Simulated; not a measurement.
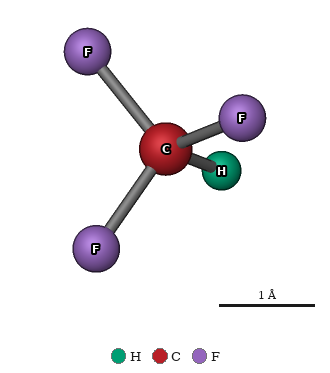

*The structure as given in the input (ball-and-stick view, seen at a tilt).*

Bond lengths as drawn: C–F 1.33 to 1.34 Å and C–H 1.10 Å.

## Geometry relaxation of CHF3

System: CHF3.
Method: RKS PBE0-D4/def2-TZVP.

Figures and captions count atoms from 1; the log counts them from 0 in places.

Input:
```yaml
crystal:
  periodic: [false, false, false]
  atoms:
    - {symbol: H, position_ang: [1.071978, 0.844752, 1.322460]}
    - {symbol: C, position_ang: [0.559858, 1.075382, 2.262943]}
    - {symbol: F, position_ang: [1.098690, 2.143332, 2.851541]}
    - {symbol: F, position_ang: [0.635031, 0.048017, 3.108739]}
    - {symbol: F, position_ang: [-0.732097, 1.333692, 2.035488]}
basis:
  gaussian: {orbitals: def2-TZVP}
hamiltonian: {xc: pbe0, dispersion: d4}
relax: {f_tol: 0.005, max_steps: 200}
```

Run as:
```bash
dft run in.yaml --threads 4 --pin off --events-out ev --progress --plain --max-ram 66560MiB --backend cpu
```

Log:
```
Functional definition: PBE0
  name "PBE0"
  cite "Adamo & Barone, J. Chem. Phys. 110, 6158 (1999) doi:10.1063/1.478522"
  cite "Perdew, Burke & Ernzerhof, Phys. Rev. Lett. 77, 3865 (1996) doi:10.1103/PhysRevLett.77.3865"
  parent pbe
  parameter a = 0.25
  parameter kappa = 0.804
  parameter beta = 0.06672455060314922
  exchange = (1 - a)*pbe_x(kappa = kappa, mu = beta*pi^2/3) + a*exact_x
  correlation = pbe_c(beta = beta)
692 factors; their error is unknown
mean field evaluation 1: about -9197.6815 eV, gradient 3.6e1 eV
mean field evaluation 2: about -9196.5825 eV, gradient 4.6e1 eV
mean field evaluation 4: about -9199.2070 eV, gradient 8.3e-1 eV
mean field evaluation 8: about -9199.2365 eV, gradient 3.4e-1 eV
mean field evaluation 16: about -9199.2366 eV, gradient 1.5e-5 eV
mean field -9199.23664319 eV, -338.0657111706 hartree, gradient 1.4e-5 eV, S^2 0.000000; 0 other end points of the search recorded, 0 dependent functions left out
the calculation of the forces begins
reference -9199.23665767 eV, -338.0657117029 hartree; 17, 17 occupied and 113, 113 virtual orbitals, 692 factors
relax step   1: F+E_penalty+E_count = -9199.27492091 eV  Δ(F+E_penalty+E_count) = +0.000e0 eV  max|allowed force component| = 2.562e-1 eV/Å  Δτ_max = 0.0000 Å  (25 SCF iters, accepted)
these checks for a lower state are left out or cut short: starts, cluster_reference, orbital_swaps, neighbouring_geometries, increment
692 factors; their error is unknown
mean field -9199.23837932 eV, -338.0657749724 hartree, gradient 1.7e-5 eV, S^2 0.000000; 0 other end points of the search recorded, 0 dependent functions left out
the calculation of the forces begins
reference -9199.23839381 eV, -338.0657755048 hartree; 17, 17 occupied and 113, 113 virtual orbitals, 692 factors
relax step   2: F+E_penalty+E_count = -9199.27665358 eV  Δ(F+E_penalty+E_count) = -1.733e-3 eV  max|allowed force component| = 1.111e-1 eV/Å  Δτ_max = 0.0059 Å  (30 SCF iters, accepted)
these checks for a lower state are left out or cut short: starts, cluster_reference, orbital_swaps, neighbouring_geometries, increment
692 factors; their error is unknown
mean field -9199.23859935 eV, -338.0657830581 hartree, gradient 1.7e-5 eV, S^2 0.000000; 0 other end points of the search recorded, 0 dependent functions left out
the calculation of the forces begins
reference -9199.23861383 eV, -338.0657835905 hartree; 17, 17 occupied and 113, 113 virtual orbitals, 692 factors
relax step   3: F+E_penalty+E_count = -9199.27687502 eV  Δ(F+E_penalty+E_count) = -2.214e-4 eV  max|allowed force component| = 2.166e-2 eV/Å  Δτ_max = 0.0018 Å  (30 SCF iters, accepted)
these checks for a lower state are left out or cut short: starts, cluster_reference, orbital_swaps, neighbouring_geometries, increment
692 factors; their error is unknown
mean field evaluation 32: about -9199.2098 eV, gradient 3.4e-1 eV
mean field -9199.23860877 eV, -338.0657834046 hartree, gradient 1.7e-5 eV, S^2 0.000000; 0 other end points of the search recorded, 0 dependent functions left out
the calculation of the forces begins
reference -9199.23862326 eV, -338.0657839371 hartree; 17, 17 occupied and 113, 113 virtual orbitals, 692 factors
relax step   4: F+E_penalty+E_count = -9199.27688456 eV  Δ(F+E_penalty+E_count) = -9.541e-6 eV  max|allowed force component| = 4.262e-3 eV/Å  Δτ_max = 0.0005 Å  (31 SCF iters, accepted)
```

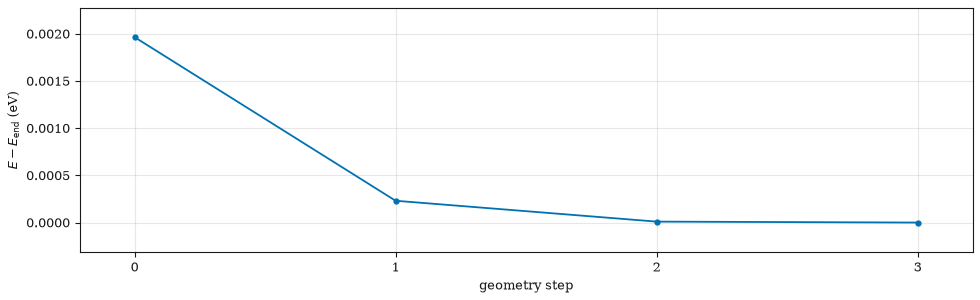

*Progress of the relaxation, step by step (the first geometry is step 0 here and step 1 in the log).*

The largest move after the best rigid fit is that of H1, 0.008 Å. Largest moves by element: H 0.008 Å, C 0.005 Å, F 0.005 Å. Among the contacts that change: C2–F5 1.337 → 1.331 Å. After 3 geometry steps the energy has fallen by 0.002 eV. The largest force component goes from 0.26 to 0.0043 eV/Å. (Atoms are counted from 1 in the order of the input.)

```
692 factors; their error is unknown
mean field -9199.23860877 eV, -338.0657834046 hartree, gradient 1.7e-5 eV, S^2 0.000000; 1 other end points of the search recorded, 0 dependent functions left out
the calculation of the forces begins
reference -9199.23862326 eV, -338.0657839371 hartree; 17, 17 occupied and 113, 113 virtual orbitals, 692 factors
Total energy: -9199.27689905 eV, -338.0671905464 hartree
Atom 0 at     1.071549     0.846712     1.329793 Å, force    -0.001833     0.000811     0.003198 eV/Å
Atom 1 at     0.555030     1.076432     2.264933 Å, force     0.002174    -0.000984    -0.004262 eV/Å
Atom 2 at     1.101021     2.142068     2.847097 Å, force     0.000067     0.000237     0.000448 eV/Å
Atom 3 at     0.636714     0.047006     3.105295 Å, force    -0.000065    -0.000117     0.000492 eV/Å
Atom 4 at    -0.730854     1.332958     2.034054 Å, force    -0.000343     0.000052     0.000124 eV/Å
Dipole moment:     0.152946    -0.068023    -0.276895 e Å
```

Trajectory as extended XYZ (Å, eV, eV/Å), 4 frames, from step=1 to step=4:
```
5
Properties=species:S:1:pos:R:3:forces:R:3 step=1 energy=-9199.27492
H     1.0720    0.8448    1.3225   -0.0129   0.0295   0.1191
C     0.5599    1.0754    2.2629   -0.2562   0.0731   0.1291
F     1.0987    2.1433    2.8515    0.0267  -0.0954  -0.1107
F     0.6350    0.0480    3.1087    0.0529   0.0388  -0.1093
F    -0.7321    1.3337    2.0355    0.1895  -0.0460  -0.0282
5
Properties=species:S:1:pos:R:3:forces:R:3 step=2 energy=-9199.27665
H     1.0710    0.8463    1.3281    0.0033   0.0072   0.0321
C     0.5568    1.0761    2.2651   -0.1111   0.0259   0.0018
F     1.1008    2.1425    2.8483   -0.0005  -0.0298  -0.0250
F     0.6368    0.0470    3.1063    0.0071   0.0187  -0.0257
F    -0.7319    1.3333    2.0334    0.1012  -0.0220   0.0168
5
Properties=species:S:1:pos:R:3:forces:R:3 step=3 energy=-9199.27687
H     1.0710    0.8468    1.3298    0.0069  -0.0012   0.0000
C     0.5554    1.0764    2.2652   -0.0217   0.0029  -0.0165
F     1.1010    2.1419    2.8472    0.0046   0.0066   0.0043
F     0.6368    0.0471    3.1053    0.0006  -0.0062   0.0058
F    -0.7308    1.3330    2.0337    0.0095  -0.0021   0.0064
5
Properties=species:S:1:pos:R:3:forces:R:3 step=4 energy=-9199.27688
H     1.0715    0.8467    1.3298   -0.0018   0.0008   0.0032
C     0.5550    1.0764    2.2649    0.0022  -0.0010  -0.0043
F     1.1010    2.1421    2.8471    0.0001   0.0002   0.0004
F     0.6367    0.0470    3.1053   -0.0001  -0.0001   0.0005
F    -0.7309    1.3330    2.0341   -0.0003   0.0001   0.0001
```

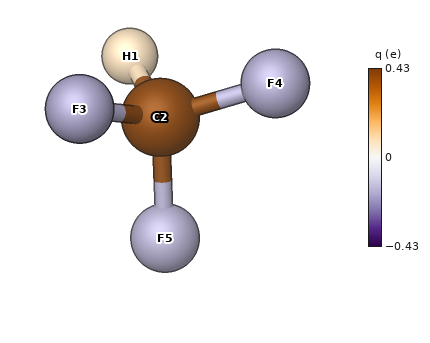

*Mulliken charges, as the colour of each atom (ball-and-stick view, seen at a tilt; atoms are numbered from 1 in the order of the input; Mulliken charges depend strongly on the basis).*

By element: H +0.08, C +0.41 and F −0.16 e.

Results in brief:

```csv
quantity,value
outcome,converged
total energy,−9199.2769 eV
mean-field energy,−9199.2386 eV
dispersion energy,−0.0383 eV
SCF solution under orbital rotations,stable
largest force (length of the vector) at the end,0.005 eV/Å
dipole moment,1.55 D
hardware,"4 CPU threads, shared host"
wall time,3.4 s (CPU time 12 s)
peak memory,0.85 GiB
```

Hardware used: 4 threads of AMD EPYC 7R13. The machine was shared, and the program was a development build.
